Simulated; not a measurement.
Single-point calculation of BaTiO₃

- system: BaTiO₃ (R3m, 10 atoms in the cell)
- method: DFT r2SCAN, scalar-relativistic, plane waves, PAW, no spin polarisation

The structure derives from an entry of the Crystallography Open Database. It belongs to a series of runs on one base structure; here: the relaxed cell repeated 2 times.

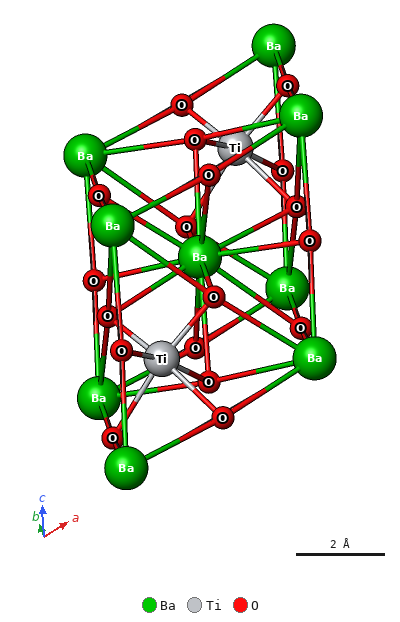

The input geometry (ball-and-stick view of the cell of the calculation, seen at an oblique angle). An atom can appear more than once, as a periodic image.

Key numbers

| quantity | value |
| --- | --- |
| outcome | converged |
| space group (tolerance 0.01 Å) | R3m (160) |
| electrons treated | 80 |
| free energy | −20367.6749 eV |
| Fermi energy | 11.138 eV |
| gap on the k-point mesh | 2.87 eV |
| pressure | 0.00 GPa |
| largest force (length of the vector) | under 0.001 eV/Å |
| hardware | 2 threads of Arm Neoverse V2, 24 GiB of memory available, shared host |
| wall time | 22 s (CPU time 44 s) |
| peak memory | 0.81 GiB |

Input
```yaml
crystal:
  lattice:
    - [2.8400536727, -4.9191172573, 0.0]
    - [5.6801073453, 0.0, 0.0]
    - [2.8400536727, -1.6397057524, 4.6628656648]
  atoms:
    - { symbol: Ba, position: [0.9986074483, 0.9986074483, 0.0041776552] }
    - { symbol: Ba, position: [0.4986074483, 0.4986074483, 0.5041776552] }
    - { symbol: Ti, position: [0.741876074, 0.741876074, 0.7743717779] }
    - { symbol: Ti, position: [0.241876074, 0.241876074, 0.2743717779] }
    - { symbol: O, position: [0.0003262185, 0.5099201296, 0.9798335223] }
    - { symbol: O, position: [0.5003262185, 0.0099201296, 0.4798335223] }
    - { symbol: O, position: [0.5099201296, 0.5099201296, 0.9798335223] }
    - { symbol: O, position: [0.0099201296, 0.0099201296, 0.4798335223] }
    - { symbol: O, position: [0.5099201296, 0.0003262185, 0.9798335223] }
    - { symbol: O, position: [0.0099201296, 0.5003262185, 0.4798335223] }
basis:
  ecutwfc: 500
kpoints:
  mp_grid: { grid: [6, 6, 6] }
hamiltonian:
  xc: r2scan
scf:
  occupations: { method: gaussian, width: 0.05 }
output:
  forces: true
  stress: true
  eigenvalues: true
  write_density: true
  write_potential: true
  elf: true
  volumetric_format: npy
```

Launched with:
```bash
dft run input.yaml --threads 2 --pin off --max-ram 5120MiB --backend cpu --events-out ev --progress --plain --runs-dir out
```

The program's output
```
Engine: dft, aarch64-unknown-linux-gnu
Pseudopotentials: kind: paw
Pseudopotential: Ba, paw, valence charge 10, recommended cutoff 500 eV (meta_gga), Ba.paw
Pseudopotential: Ti, paw, valence charge 12, recommended cutoff 500 eV (meta_gga), Ti.paw
Pseudopotential: O, paw, valence charge 6, recommended cutoff 500 eV (meta_gga), O.paw
Functional definition: r2SCAN
  parameter k0 = 0.174
  parameter k1 = 0.065
  parameter a1 = 4.9479
  exchange = r2scan_x(k0 = k0, k1 = k1, a1 = a1)
  correlation = r2scan_c
Crystal: 10 atoms, lattice volume = 130.286 Å³
Basis set: ecut = 500 eV, 3299 PW (Γ), exchange–correlation on 180×180×180 points (64 copies of the dense FFT grid, shifted against one another)
Bands: 50, of which v1, the nominal top of the filled ones, is band 40 counted from 1 (39 counted from 0)
Symmetry: 12 space group operations
Space group: R3m (ITA 160), of the structure as read, at distance tolerance 5.1e-5 Å
k-points: 32 of 216 (time reversal used)
Non-local potential: Ba, projectors of the file, l = 0: 3, l = 1: 2, l = 2: 2, l = 3: 2
Non-local potential: Ti, projectors of the file, l = 0: 3, l = 1: 2, l = 2: 3, l = 3: 1
Non-local potential: O, projectors of the file, l = 0: 2, l = 1: 2, l = 2: 1
PAW form: soft (Blöchl's): semilocal exchange-correlation on the pseudo side does not see the compensation charge
PAW frozen core: Ba, regenerated for the run's functional (the file was generated under x = pbe(κ = 0.804, μ = 0.2195149727645171), c = pbe(β = 0.06672455060314922))
PAW frozen core: Ti, regenerated for the run's functional (the file was generated under x = pbe(κ = 0.804, μ = 0.2195149727645171), c = pbe(β = 0.06672455060314922))
PAW frozen core: O, regenerated for the run's functional (the file was generated under x = pbe(κ = 0.804, μ = 0.2195149727645171), c = pbe(β = 0.06672455060314922))
PAW one-centre angular grid: Ba, 302 points (default); XC on 160 Gauss nodes
PAW one-centre angular grid: Ti, 590 points (default); XC on 160 Gauss nodes
PAW one-centre angular grid: O, 302 points (default); XC on 160 Gauss nodes
Initial density: superposition of atomic densities (neutral atoms: chi_scale 0, normalization atom), corrected by the library's trained network
Initial wavefunctions: pseudopotential atomic-orbital guess
Functional: x = r2scan, c = r2scan; τ floored in thin density (d = 2e-4 eV/Å³)
SCF iter   1: F=—  HF=-20367.480845 eV  |F-HF|=—  |Δ(HF+E_count)|=         —  Δρ=2.08e-2  dr2=7.06e-1  dr2_τ=4.88e-1  ethr=1.77e-3  ⟨swp⟩=7.0  Hψ=7001  notcnv=0  defer=5
preconditioner: auto → Resta (q_TF=auto, 2.515 Å⁻¹)  ε∞=4.9  [insulator: Δε(μ)=3.326 eV  Ē_g=13.109 eV  σ=0.050 eV  W_gap=1.00  n_scr=26 (ndim 8)  ℏωp=26.0 eV  f_vac=0.000  D(μ)=0.00/eV (n_scr^D=0)  ε∞_Penn≈4.9]
SCF iter   2: F=—  HF=-20367.689333 eV  |F-HF|=—  |Δ(HF+E_count)|=   2.08e-1  Δρ=1.09e-2  dr2=9.37e-2  dr2_τ=3.87e-2  ethr=8.83e-4  ⟨swp⟩=4.0  Hψ=3531  notcnv=0  defer=86
SCF iter   3: F=—  HF=-20367.676548 eV  |F-HF|=—  |Δ(HF+E_count)|=   1.28e-2  Δρ=3.55e-3  dr2=1.11e-2  dr2_τ=8.38e-4  ethr=1.17e-4  ⟨swp⟩=2.1  Hψ=2326  notcnv=0  defer=86
SCF iter   4: F=—  HF=-20367.675094 eV  |F-HF|=—  |Δ(HF+E_count)|=   1.45e-3  Δρ=1.45e-3  dr2=1.94e-3  dr2_τ=2.98e-4  ethr=1.38e-5  ⟨swp⟩=2.0  Hψ=2767  notcnv=0  defer=86
SCF iter   5: F=—  HF=-20367.674825 eV  |F-HF|=—  |Δ(HF+E_count)|=   2.69e-4  Δρ=3.09e-4  dr2=9.37e-5  dr2_τ=7.80e-6  ethr=2.43e-6  ⟨swp⟩=2.7  Hψ=2411  notcnv=0  defer=86
SCF iter   6: F=—  HF=-20367.674928 eV  |F-HF|=—  |Δ(HF+E_count)|=   1.03e-4  Δρ=8.01e-5  dr2=9.84e-6  dr2_τ=5.94e-7  ethr=1.17e-7  ⟨swp⟩=2.5  Hψ=2642  notcnv=0  defer=86
SCF iter   7: F=-20367.674927 eV  HF=-20367.674927 eV  |F-HF|=3.32e-8  |Δ(HF+E_count)|=   9.48e-7  Δρ=6.67e-6  dr2=3.49e-8  dr2_τ=1.38e-8  ethr=1.25e-10  ⟨swp⟩=13.3  Hψ=12280  notcnv=0
SCF 1 converged in 7 iterations: F = -20367.674927 eV  dr2 = 3.49e-8
  greatest PAW one-centre occupation: 0.999 electrons in one spin orbital (limit 2), on the Ti atom at site 3 (counted from 0), in its partial waves of l = 0
```

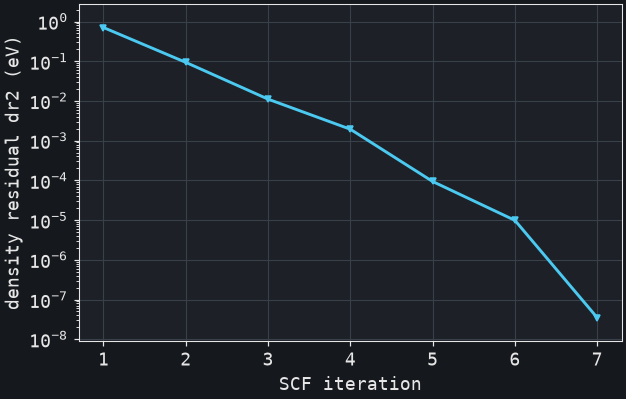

Convergence of the self-consistent field: density residual dr2 against the SCF iteration. The residual falls at every step.

```
SCF converged after 7 iterations
Free energy (F): -20367.674927 eV
Harris-Foulkes:  -20367.674927 eV  (|F-HF|=3.32e-8)
Internal energy: -20367.674927 eV  (E = F + TS)
E sigma→0 (E₀):  -20367.674927 eV
Fermi energy:    11.137723 eV
--- Per-component energies (eV) ---
  E_band       = -363.642871
  E_kinetic    = 1948.300591
  E_local      = -4279.321679  (includes V_loc(G=0)·N_el)
  E_nonlocal   = 399.704106
  E_hartree    = 1672.663791
  E_xc         = -950.488730
  E_vxc        = -1208.536647  (∫ρ·V_xc dr)
  E_paw        = -13570.618925  (= ΣΔE_a)
  E_vpaw       = -642.850263  (= ΣTr[D̂ρ^β])
  E_aug_tail   = 0.006364  (compensation charges beyond the density's cutoff)
  E_vtau       = 73.729664  (kinetic-family band-sum trace: ∫τ·v_τ [+ j·A + Jᵃ·Aᵃ] dr)
  E_ewald      = -5587.362717
  E_core_change = -0.557728  (= ΣΔE_core)
  E_smearing   = -0.000000  (= −TS)
  E_closure    = -0.000000  (closes the sum)
  Σ components = -20367.674927   (vs F -20367.674927, Δ=0.00e0)
--- Forces (eV/Å), atoms counted from 1 ---
  atom   1  Ba    -0.00000000    -0.00000000    -0.00008006
  atom   2  Ba    -0.00000000    -0.00000000    -0.00008006
  atom   3  Ti    -0.00000000    -0.00000000    -0.00042923
  atom   4  Ti    -0.00000000    -0.00000000    -0.00042923
  atom   5  O     -0.00000000     0.00038814     0.00016259
  atom   6  O     -0.00000000     0.00038814     0.00016259
  atom   7  O      0.00033614    -0.00019407     0.00016259
  atom   8  O      0.00033614    -0.00019407     0.00016259
  atom   9  O     -0.00033614    -0.00019407     0.00016259
  atom  10  O     -0.00033614    -0.00019407     0.00016259
  max |Σ_I F_I| component: 4.30e-5 eV/Å
--- Stress (GPa, compression-positive) ---
       -0.003845       0.000000       0.000000
        0.000000      -0.003845       0.000000
        0.000000       0.000000      -0.003551
  P = ⅓ Tr σ = -0.0037 GPa (-0.037 kbar)
--- Band table (eV; the first three rows and the last of 32) ---
  k-point 0: bands = ["-48.7868", "-48.7843", "-24.0280", "-24.0280", "-24.0242", "-23.9801", "-23.9801", "-23.9769", "-15.6198", "-15.3574", "-8.0093", "-7.3852", "-7.3852", "-7.1873", "-7.1712", "-7.1712", "-1.0681", "-1.0681", "-1.0577", "-0.3900", "-0.3893", "-0.3893", "5.3883", "6.0348", "6.0348", "7.3555", "7.3555", "7.4061", "7.4739", "7.4739", "7.4796", "8.3458", "8.3458", "8.6195", "9.1581", "9.2805", "9.2805", "9.6818", "9.6818", "9.7042", "12.5718", "12.5718", "12.7270", "14.3784", "14.5556", "14.5556", "14.5775", "14.5775", "15.4297", "15.4297"]
  k-point 1: bands = ["-48.7867", "-48.7844", "-24.0248", "-24.0248", "-24.0212", "-23.9834", "-23.9834", "-23.9804", "-15.5969", "-15.3708", "-8.0042", "-7.3782", "-7.3782", "-7.3020", "-7.1935", "-7.1935", "-0.9827", "-0.9827", "-0.8449", "-0.3870", "-0.3870", "-0.2791", "5.5480", "6.1282", "6.1282", "7.1700", "7.2327", "7.3410", "7.3410", "7.3927", "7.3927", "8.0929", "8.0929", "8.6854", "8.7947", "9.1847", "9.1847", "9.5076", "9.5076", "9.6237", "12.7494", "12.7494", "12.8390", "14.2861", "14.4354", "14.4354", "14.8481", "14.8481", "15.8067", "15.8067"]
  k-point 2: bands = ["-48.7862", "-48.7849", "-24.0161", "-24.0161", "-24.0130", "-23.9922", "-23.9922", "-23.9895", "-15.5388", "-15.4097", "-7.9558", "-7.5604", "-7.3541", "-7.3541", "-7.2481", "-7.2481", "-0.7724", "-0.7724", "-0.4187", "-0.4187", "-0.3762", "-0.0636", "5.9163", "6.3859", "6.3859", "6.6566", "6.8396", "7.1273", "7.1273", "7.3267", "7.3267", "7.6688", "7.6688", "7.9907", "8.8697", "9.0062", "9.0062", "9.1738", "9.1738", "9.4102", "13.1557", "13.1557", "13.1744", "14.0223", "14.1038", "14.1038", "15.5136", "15.5136", "16.7262", "16.7262"]
  k-point 31: bands = ["-48.7856", "-48.7856", "-24.0272", "-24.0272", "-24.0033", "-24.0033", "-23.9796", "-23.9796", "-15.4623", "-15.4623", "-7.9354", "-7.9354", "-7.3202", "-7.3202", "-7.2295", "-7.2295", "-0.4341", "-0.4341", "-0.2985", "-0.2985", "-0.1082", "-0.1082", "5.8173", "5.8173", "6.3441", "6.3441", "6.8069", "6.8069", "7.0868", "7.0868", "7.4448", "7.4448", "8.0667", "8.0667", "8.5646", "8.5646", "8.8076", "8.8076", "9.2375", "9.2375", "13.2477", "13.2477", "13.8204", "13.8204", "13.9941", "13.9941", "15.3026", "15.3026", "16.9645", "16.9645"]
```

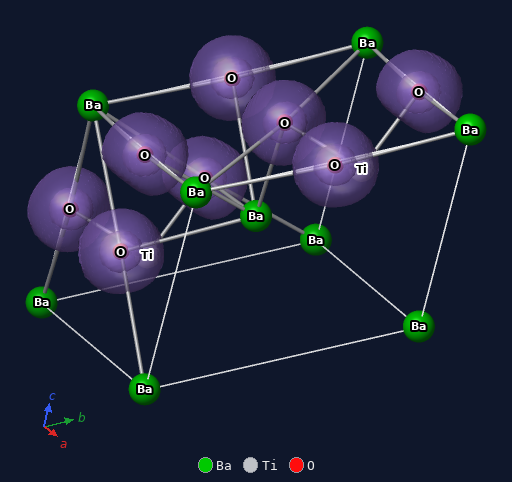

Isosurface of the ELF at 0.75 (purple), seen slightly off an axis. Only the valence region is drawn (cores and ρ < 0.01 e/Å³ removed). Sticks mark near contacts. The outline is the calculation cell. Values along the shortest contacts: Ti–O (1.87 Å): the ELF is about 0.25 at the midpoint. Ba–O (2.78 Å): the ELF is about 0.15 at the midpoint, which marks a contact without a shared pair. In a PAW calculation such maps are meaningful between the atoms, not at the nuclei.

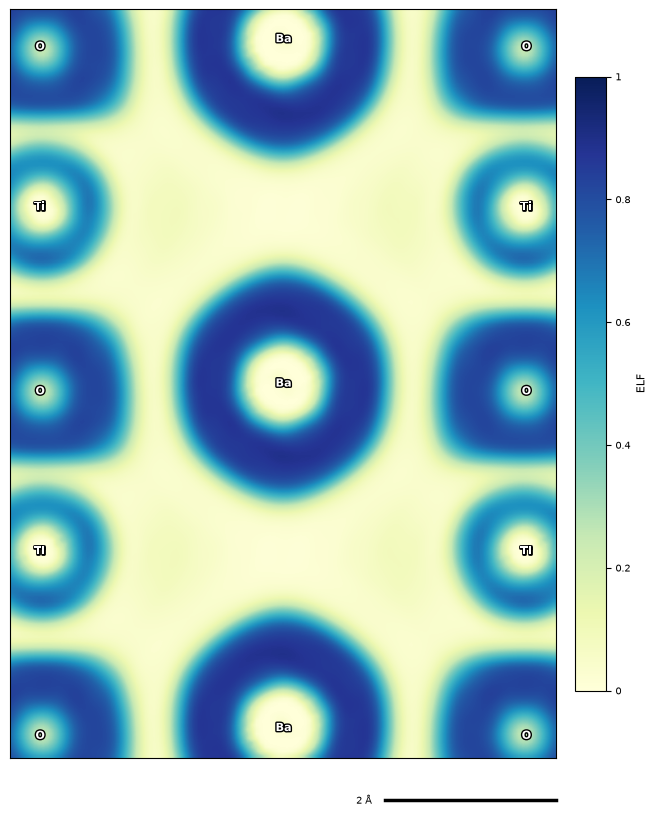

Electron localisation function on the (101̄) plane of the calculation cell. Atoms in the plane: Ba, Ti and O. Ti–O (1.87 Å): the ELF is about 0.25 at the midpoint. Ti–O (2.16 Å): the ELF is about 0.15 at the midpoint. The strong features right at Ba and Ti lie inside the PAW spheres (semicore, d or f shells) and say nothing about bonding.
